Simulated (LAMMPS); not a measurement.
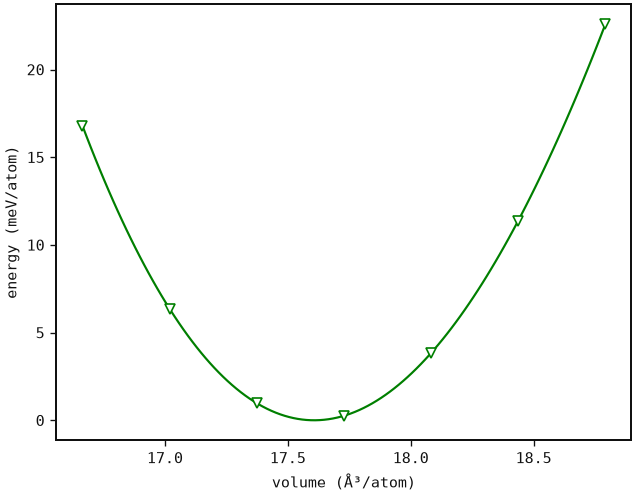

Plotted: energy against volume for MoS₂, space group R3m (No. 160).

Starting cell:
```xyz
3
Lattice="1.5800 0.9122 6.1500 -1.5800 0.9122 6.1500 0.0000 -1.8244 6.1500" Properties=species:S:1:pos:R:3 pbc="T T T"
Mo    0.0000    0.0000    0.0000
S     0.0000    0.0000    7.6936
S     0.0000    0.0000    4.6125
```

How it was computed, with LAMMPS 22 Jul 2025 update 4: interatomic potential or force field; energies at scaled volumes of the given cell, shape and fractions fixed unless a setting frees them, counted from the fit's minimum, third-order Birch-Murnaghan fit.

method Stillinger-Weber; potentials tmd.sw.mod.

From this curve and the settings, what does the calculation give for the pressure at the same points?

The pressure falls from 5.92 GPa at volume 16.66 Å³/atom to −5.84 GPa at 18.79 Å³/atom, and changes sign near 17.61 Å³/atom.

| volume (Å³/atom) | pressure (GPa) |
| --- | --- |
| 16.66 | 5.92 |
| 17.02 | 3.54 |
| 17.37 | 1.35 |
| 17.73 | −0.67 |
| 18.08 | −2.54 |
| 18.44 | −4.26 |
| 18.79 | −5.84 |

Limits of the calculation: made for monolayers no interlayer binding; shape and atomic fractions are frozen while scaling, which makes layered, chain and framework solids too stiff.

The LAMMPS run behind this took 0.08 s on one thread of Arm Neoverse V2. The command was `lmp -in in.lammps -log none -nocite`. The host was shared with other jobs, which can slow a run.
